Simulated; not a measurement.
# V_Th in ThSiO4 (I4_1/amd), charge −1, part 2 of 2

Aim: the structure, spin and electronic states of V_Th in ThSiO4 (I4_1/amd) with charge −1. The model is a cell of 96 host atoms with 1 Th taken out.

Plane-wave PAW DFT, PBEsol; relaxation and single points of a defect supercell at fixed charge in a uniform background.

So far: Starting point; Relaxing the atoms, PBEsol.

**2. Relaxing the atoms, PBEsol (continued)**

Level of this step: plane-wave PAW DFT, PBEsol; relaxation of all atoms of a supercell at fixed charge in a uniform background; PAW set soft_1.

Relaxation path:

| step | energy less that of the first step (eV) | largest force component (eV/Å) |
| --- | --- | --- |
| 1 | 0.0000 | 3.9743 |
| 2 | -1.7903 | 2.2509 |
| 3 | -2.9583 | 0.2269 |
| 4 | -2.9855 | 0.1612 |
| 5 | -2.9936 | 0.1263 |
| 6 | -2.9978 | 0.0972 |
| 7 | -2.9996 | 0.0701 |
| 8 | -3.0013 | 0.0585 |
| 9 | -3.0030 | 0.0666 |
| 10 | -2.9966 | 0.2235 |
| 11 | -3.0047 | 0.0513 |
| 12 | -2.9986 | 0.1854 |
| 13 | -3.0046 | 0.0807 |
| 14 | -3.0060 | 0.0144 |
| 15 | -3.0059 | 0.0547 |
| 16 | -3.0063 | 0.0075 |

Relaxation steps 10, 12, 13, 15 were tried and not accepted.

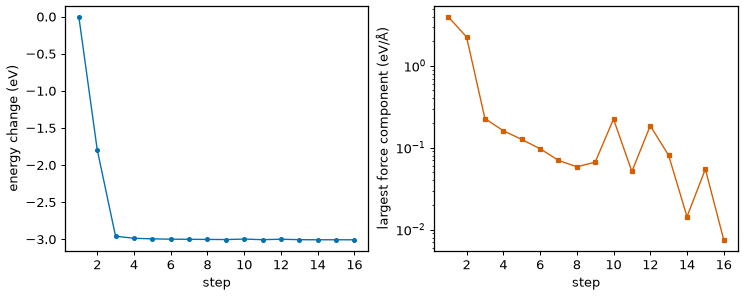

Energy and largest force along the relaxation.

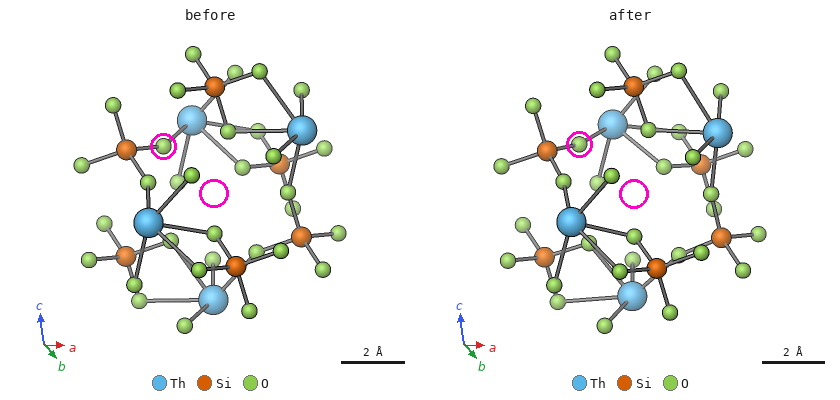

Before and after: the atoms that start within 5 Å of the centre. O88, which moves most, is ringed if it is among them. A ring with no atom in it marks the empty centre.

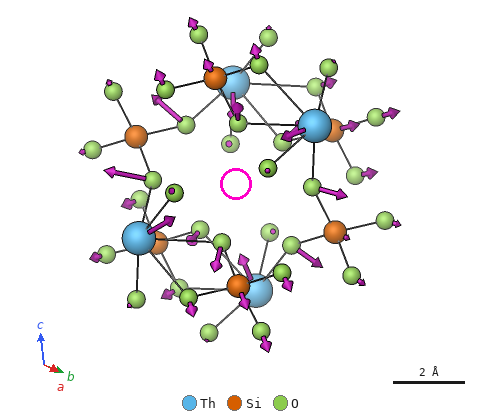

Displacements in the relaxation from the typed sites near the centre, exaggerated, the mean shift taken out; the longest in the cell stands for 0.19 Å. A ring marks the centre wherever it is empty.

The atoms that moved most (Å, from the sites as typed, ahead of the random displacement, the mean shift of all atoms taken out):

| atom | dx | dy | dz | length |
| --- | --- | --- | --- | --- |
| O88 | 0.084 | -0.024 | -0.165 | 0.187 |
| O56 | -0.083 | 0.024 | -0.165 | 0.186 |
| Th85 | -0.142 | -0.004 | 0.062 | 0.155 |
| Th50 | 0.142 | 0.004 | 0.062 | 0.155 |
| O82 | -0.136 | -0.005 | 0.030 | 0.140 |
| O94 | 0.136 | 0.006 | 0.030 | 0.140 |
| Th38 | -0.003 | -0.108 | -0.081 | 0.135 |
| Th74 | 0.003 | 0.107 | -0.081 | 0.134 |

The largest force component ends at 0.0075 eV/Å, within the tolerance of 0.02 eV/Å. The energy fell by 3.01 eV, counted from the randomly displaced start.

The atoms nearest to the centre after the run:

| atom | distance (Å) |
| --- | --- |
| O79 | 2.475 |
| O89 | 2.479 |
| O94 | 2.498 |
| O82 | 2.501 |
| O81 | 2.571 |
| O48 | 2.573 |
| O88 | 2.637 |
| O56 | 2.638 |

**3. Single point**

The energy is taken again at one point at (¼, ¼, ¼), on the same structure. This run also reports how far each state near the gap is spread, and the spin density at the nuclei.

The sampling is now one point at (¼, ¼, ¼).

File qm1_M1.semi/input.yaml:

```yaml
crystal:
  checkpoint: "../qm1_M1.relax.run"
  host: checkpoint
total_charge: -1
basis:
  ecutwfc: 420
  xc_grid: 2
hamiltonian:
  xc: pbesol
  pseudopotentials: { kind: paw, paw: { folder: soft_1 }, xc_functional: pbe }
kpoints:
  mp_grid: { grid: [1, 1, 1], shift: [0.25, 0.25, 0.25] }
magnetization:
  spin_polarized: true
  initial_magnetization: 1
  spin_locking: { lock_magnetization: hard }
scf:
  occupations: { method: fermi_dirac, width: 0.01 }
  max_iter: 60
output:
  forces: true
  charged_corrections:
    epsilon: [3.7, 3.7, 3.93]
    static_epsilon: [13.49, 13.49, 12.0]
    defect_position: [0.75, 0.75, 0.5]
  eigenvalues: true
  eigenstates: { localisation: true }
  populations: true
  efg: {}
  write_density: true
  write_potential: true
  volumetric_format: npy
checkpoint:
  read: "../qm1_M1.relax.run"
  write: "../qm1_M1.semi.run"
  compress: false
  write_wavefunctions: false
  write_every: 100000
```

On the command line:

```console
$ dft run input.yaml --threads 4 --pin off --max-ram 17899MiB --backend cpu --events-out ev --progress --plain --runs-dir out
```

Numbers of over 12 decimals in the logs are rounded to 6 here.

Log:

```text
[...]
crystal.checkpoint: the structure is that of <dir>, a `relax` run, at its step 16: its result, under pbesol at a charge of -1 e; 95 atoms read, 0 with a starting moment; crystal.structure_sha256 for this input is
Th: projections on atomic orbitals take those of the free atom [Xe 4f14 5d10] 5f0 6s2 6p6 6d2 7s2, of charge +0.00 (hamiltonian.pseudopotentials.projection_atoms); [...]
Th: output.efg is read without spin–orbit coupling, which moves field gradients at and beside such atoms by some per cent and up to a factor of two; PAW files take it under magnetization.noncollinear and magnetization.spin_orbit
[...]
Crystal: 95 atoms, lattice volume = 1281.617 Å³
Basis set: ecut = 420 eV, 25017 PW (Γ), exchange–correlation on 160×160×160 points (8 copies of the dense FFT grid, shifted against one another)
Bands: 410, of which v1, the nominal top of the filled ones, is band 315 counted from 1 (314 counted from 0)
Symmetry: 1 space group operations
[...]
k-points: 1
[...]
Stability of the state it starts from, as read at its close in the collinear treatment: not read negative (Ritz values of 1 − χ₀K, real part plus size of imaginary part, from 0.88 to 0.99, by its mixing steps under no symmetry); [...]
Starting moments: Σ|m| = 1 μB on 95 of 95 sites; this step starts from the density that it was given
[...]
iter 1 solved again at ethr=1.28e-4 eV; its pass at ethr=3.10e-3 eV (dr2=8.05e-1 eV) is discarded
SCF iter   1: F=—  HF=-241900.456051 eV  |F-HF|=—  |Δ(HF+E_count)|=         —  Δρ=6.17e-3 (↑2.96e-3 ↓6.17e-3)  dr2=8.04e-1  dr2_m=1.34e-1  M=1.000 μB ∫|m|=3.057 μB  β_m=0.30  ethr=1.28e-4  ⟨swp⟩=4.0  Hψ=4952  notcnv=0
[...]
spin=Collinear: Kerker preconditioning applied to the charge; magnetization (m = ρ↑ − ρ↓) channel mixes plain (no charge-response kernel on spin).
SCF iter   2: F=—  HF=-241900.487207 eV  |F-HF|=—  |Δ(HF+E_count)|=   3.12e-2  Δρ=5.64e-3 (↑1.57e-3 ↓5.64e-3)  dr2=6.90e-1  dr2_m=7.61e-2  M=1.000 μB ∫|m|=2.967 μB  β_m=0.24  ethr=1.28e-4  ⟨swp⟩=2.0  Hψ=953  notcnv=0
[...]
SCF iter  27: F=-241900.433650 eV  HF=-241900.433650 eV  |F-HF|=9.90e-10  |Δ(HF+E_count)|=   1.37e-9  Δρ=2.49e-7 (↑8.88e-8 ↓2.49e-7)  dr2=1.51e-9  dr2_m=2.55e-10  M=1.000 μB ∫|m|=2.949 μB  ethr=2.53e-12  ⟨swp⟩=7.0  Hψ=3839  notcnv=0
SCF 1 converged in 27 iterations: F = -241900.433650 eV  dr2 = 1.51e-9
[...]
SCF converged after 27 iterations
[...]
Magnetization: 1.0000 μB (315.0000 up, 314.0000 down)
Absolute magnetization: 2.9553 μB (∫|ρ↑−ρ↓|, with the PAW one-centre terms)
[...]
Per-site moments (μB) at R_I (Å): [(-3.417015180072658e-5, 0.966803), (-0.000995842, 0.969354), (5.075141990620484e-5, 0.675835), [... 92 left out ...]
Free energy (F): -241900.433650 eV
[...]
Internal energy: -241900.414124 eV  (E = F + TS)
E sigma→0 (E₀):  -241900.423887 eV
Entropy (-TS):   -0.019526 eV (-0.206 meV/atom)
Fermi energy:    7.042240 (↑ 6.969037, ↓ 7.100348) eV
[...]
--- Forces (eV/Å), atoms counted from 1 ---
  atom   1  Th     0.00402638     0.02985019    -0.01091908
  atom   2  Th    -0.00871479    -0.04892623    -0.08125962
  [... 12 atoms left out ...]
  atom  15  Si     0.00094484     0.00161313     0.08259604
  [... 32 atoms left out ...]
  atom  48  O      0.00087019    -0.07692729     0.13860609
  [... 7 atoms left out ...]
  atom  56  O      0.06907500    -0.00178906    -0.00361303
  [... 22 atoms left out ...]
  atom  79  O     -0.02814594    -0.01801075     0.07944934
  [... 1 atom left out ...]
  atom  81  O     -0.00153639     0.07607843     0.13862750
  atom  82  O     -0.01407212     0.00175756    -0.01641254
  [... 3 atoms left out ...]
  atom  86  Si     0.00028763    -0.00108720    -0.17164345
  [... 1 atom left out ...]
  atom  88  O     -0.07063938     0.00258060    -0.00462681
  atom  89  O      0.02754576     0.01916650     0.07941082
  [... 4 atoms left out ...]
  atom  94  O      0.01417937    -0.00177890    -0.01729251
  [... 1 atom left out ...]
  max |Σ_I F_I| component: 1.56e-5 eV/Å
--- PAW observables at the nuclei: V_zz in 10²¹ V/m², potentials from the cell's mean, atoms counted from 1 ---
  [... 28 lines on atoms farther from the defect left out ...]
  atom  15  Si V_zz =    +1.863888   η = 0.0148   by run symmetry: allowed
            electrostatic potential = -1361.529860 V   contact ρ = 12819.148089 e/Å³   contact ρ_s (e/Å³): all electrons +0.236226, valence +0.242721
  [... 64 lines on atoms farther from the defect left out ...]
  atom  48  O  V_zz =    -7.560878   η = 0.6503   by run symmetry: allowed
[...]
atom  56  O  V_zz =    +3.932221   η = 0.8875   by run symmetry: allowed
[...]
atom  79  O  V_zz =    -4.046489   η = 0.3054   by run symmetry: allowed
[...]
atom  81  O  V_zz =    -7.555903   η = 0.6497   by run symmetry: allowed
[...]
atom  82  O  V_zz =    -4.944222   η = 0.6416   by run symmetry: allowed
[...]
atom  86  Si V_zz =    +2.627067   η = 0.8345   by run symmetry: allowed
[...]
atom  88  O  V_zz =    +3.933201   η = 0.8845   by run symmetry: allowed
[...]
atom  89  O  V_zz =    -4.050423   η = 0.3064   by run symmetry: allowed
[...]
atom  94  O  V_zz =    -4.937014   η = 0.6408   by run symmetry: allowed
[...]
F Makov-Payne    = n/a  (the rows are of the electrons' constant alone; dft place-levels tells what screens the charge)
[...]
--- Band table (eV) ---
[...]
--- Löwdin populations: 95 sites ---
  site symbol       q [e]    m [muB]
     0     Th     10.8325     0.0001
     1     Th     10.8438    -0.0019
  [... 12 atoms left out ...]
    14     Si      2.4052     0.0244
  [... 32 atoms left out ...]
    47      O      6.5243    -0.3121
  [... 7 atoms left out ...]
    55      O      6.5700     0.1194
  [... 22 atoms left out ...]
    78      O      6.5759     0.1716
  [... 1 atom left out ...]
    80      O      6.5244    -0.3119
    81      O      6.5615     0.2318
  [... 3 atoms left out ...]
    85     Si      2.4132    -0.0087
  [... 1 atom left out ...]
    87      O      6.5700     0.1191
    88      O      6.5758     0.1718
  [... 4 atoms left out ...]
    93      O      6.5616     0.2314
  [... 1 atom left out ...]
  spilling = 0.007462 (of n_electrons = 629.000000)
```

The job ended after 3.3 min (4 threads of Arm Neoverse V2, shared host; peak memory 5 GiB; 13 min of CPU time).

Under PBEsol at one point at (¼, ¼, ¼) the largest force component on this structure is 0.17 eV/Å, so it isn't at rest in these settings.

From eigenstates.tsv, first k-point; energies on the run's zero. The participation number counts the atoms that a state is spread over, of 95; bands count from 0.

| spin | band | energy (eV) | occupation | participation | largest share on | share |
| --- | --- | --- | --- | --- | --- | --- |
| down | 308 | 6.830 | 1.00 | 20.7 | O94 | 0.12 |
| down | 309 | 6.879 | 1.00 | 22.4 | O82 | 0.13 |
| down | 310 | 6.905 | 1.00 | 23.1 | O79 | 0.12 |
| down | 311 | 6.945 | 1.00 | 21.9 | O79 | 0.10 |
| down | 312 | 6.986 | 1.00 | 16.8 | O56 | 0.12 |
| down | 313 | 7.092 | 0.70 | 5.3 | O88 | 0.30 |
| down | 314 | 7.111 | 0.26 | 9.0 | O89 | 0.20 |
| down | 315 | 7.132 | 0.04 | 8.8 | O82 | 0.20 |
| down | 316 | 12.237 | 0.00 | 13.6 | Th49 | 0.15 |
| down | 317 | 12.290 | 0.00 | 20.5 | Th13 | 0.12 |
| down | 318 | 12.301 | 0.00 | 22.9 | Th1 | 0.07 |
| up | 309 | 6.819 | 1.00 | 12.3 | O79 | 0.16 |
| up | 310 | 6.835 | 1.00 | 38.3 | O88 | 0.05 |
| up | 311 | 6.869 | 1.00 | 13.2 | O56 | 0.18 |
| up | 312 | 6.879 | 1.00 | 31.9 | O81 | 0.07 |
| up | 313 | 6.885 | 1.00 | 35.9 | O89 | 0.05 |
| up | 314 | 6.946 | 0.91 | 19.3 | O56 | 0.11 |
| up | 315 | 6.992 | 0.09 | 4.9 | O48 | 0.31 |
| up | 316 | 12.236 | 0.00 | 13.6 | Th49 | 0.15 |
| up | 317 | 12.290 | 0.00 | 20.4 | Th13 | 0.12 |
| up | 318 | 12.300 | 0.00 | 23.0 | Th1 | 0.07 |
| up | 319 | 12.304 | 0.00 | 16.4 | Th14 | 0.11 |

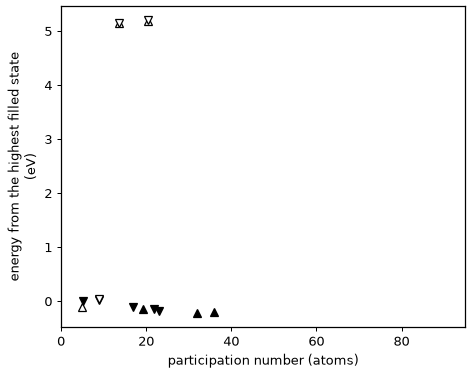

States next to the filling edge at the first k-point: energy against spread. Filled marks are occupied, open marks empty; triangles up and down are the spins.

Valence electrons by atom (Löwdin), nearest atoms first, with the excess over far atoms of the same element, which can also hold differences between inequivalent host sites (the log counts sites from 0):

| atom | distance from the centre (Å) | electrons | excess |
| --- | --- | --- | --- |
| O79 | 2.47 | 6.576 | -0.046 |
| O89 | 2.48 | 6.576 | -0.046 |
| O94 | 2.50 | 6.562 | -0.060 |
| O82 | 2.50 | 6.562 | -0.060 |
| O81 | 2.57 | 6.524 | -0.098 |
| O48 | 2.57 | 6.524 | -0.098 |
| O88 | 2.64 | 6.570 | -0.052 |
| O56 | 2.64 | 6.570 | -0.052 |

The largest moments in the atoms' spheres: O48 -0.23, O81 -0.23, O82 0.17, O94 0.17, O89 0.12, O79 0.12 μB.

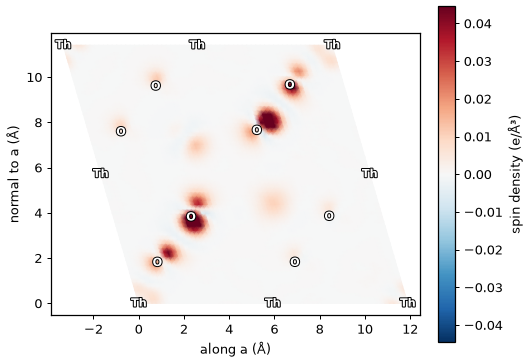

Spin density in the ac plane at fractional y = 0.750, through the centre, with atoms of Th and O within 0.45 Å of it.

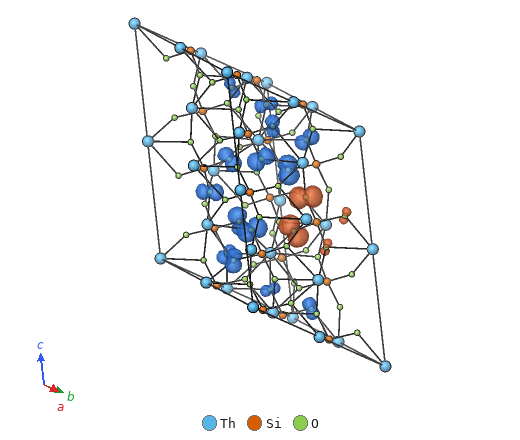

Surfaces of spin density = ±0.058 e/Å³, which hold about 50 % of the integral of its size. The two colours are the two signs. Bonds to atoms that aren't drawn are left out.

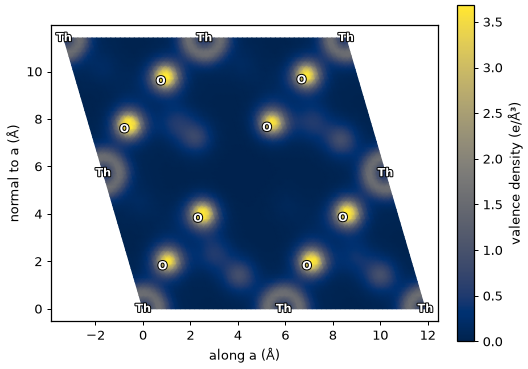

Valence density in the ac plane at fractional y = 0.750, through the centre, with atoms of Th and O within 0.45 Å of it. It is the smooth field of the valence electrons, not physical close to the nuclei.

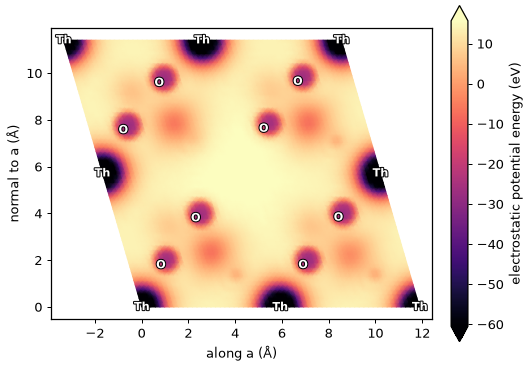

Electrostatic potential energy in the ac plane at fractional y = 0.750, through the centre, with atoms of Th and O within 0.45 Å of it. With pseudopotentials it is smooth inside the atoms' cores, unlike the true potential.

From the caveats of place-levels on the PBEsol run of this state at one point at (¼, ¼, ¼), each cut to its opening words:

- charge −1 (1 μB): how wide its charge is, is not read beside other atoms or cores, and a band state would take no correction
- charge −1 (1 μB): the host's ions (past the first shell or, of a walk that freed a part, those that it held) aren't shown at rest: they stand up to 0.155 Å off their sites, 3.85 [...]
- charge −1 (1 μB): its displacements don't fall off away from the defect: farther atoms stand 0.025 Å off the host's places
- charge −1 (1 μB): its moments are held at its close (magnetization.spin_locking), by a field of 0.066 eV a Bohr magneton, and its energy and levels are of the state that this [...]

**4. What came out**

| Property | Result |
| --- | --- |
| charge | −1 |
| total moment | 1.00 μB, locked in the input |
| energy gained in the first finished relaxation of this state as set up | 3.01 eV, from the randomly displaced start |
| largest displacement from the ideal sites | 0.19 Å |
| atoms nearest to the centre | O 2.47, O 2.48, O 2.50, O 2.50, O 2.57, O 2.57 Å |
| correction by place-levels, image charge and alignment (PBEsol) | 0.68 eV |
| states at the filling edge | filled in part |
| largest moment in an atom's sphere | -0.23 μB on O48, 2.6 Å from the centre; 1 other comes within a tenth of that |

What this shows: At charge −1 the cell relaxes by 3.01 eV from its start (a figure that depends in part on that start) in its first finished relaxation; after the last one (PBEsol) atoms stand up to 0.19 Å from the ideal sites. place-levels (PBEsol) holds charge −1 at 1 μB, and puts (0/−1) at 0.16 eV and (−1/−2) at 0.35 eV above the valence top, with a gap of 4.99 eV. The energy fell by 3.006 eV from the randomly displaced start; against the sites as typed, O88 ends farthest off, by 0.19 Å, once the mean shift is taken out. Under PBEsol at one point at (¼, ¼, ¼), some levels at the filling edge are filled in part, under a smearing of 0.01 eV. Keep in mind: one k-point off the zone centre stands for the whole zone; PBEsol makes the gap too small and tends to spread out bound carriers; spin–orbit coupling, which can matter with heavy atoms, is left out; force components of up to 0.17 eV/Å remain in a run at the final settings.

[Logs are printed without paths, hosts, clocks, repeated set-up lines and the standing remarks that a program may print on its own settings, such as how far it seeks lower states.]

[Hosts, paths, dates, database ids (printed as entryN), source tags and the programs' standing remarks are cut or masked in the printed files.]

[A defect's name tells the site on which it was built; relaxed atoms can leave that site.]

[For some hosts the program warned that the k-mesh of the response run may be too coarse for force constants and the static dielectric constant; such warnings are not shown here.]
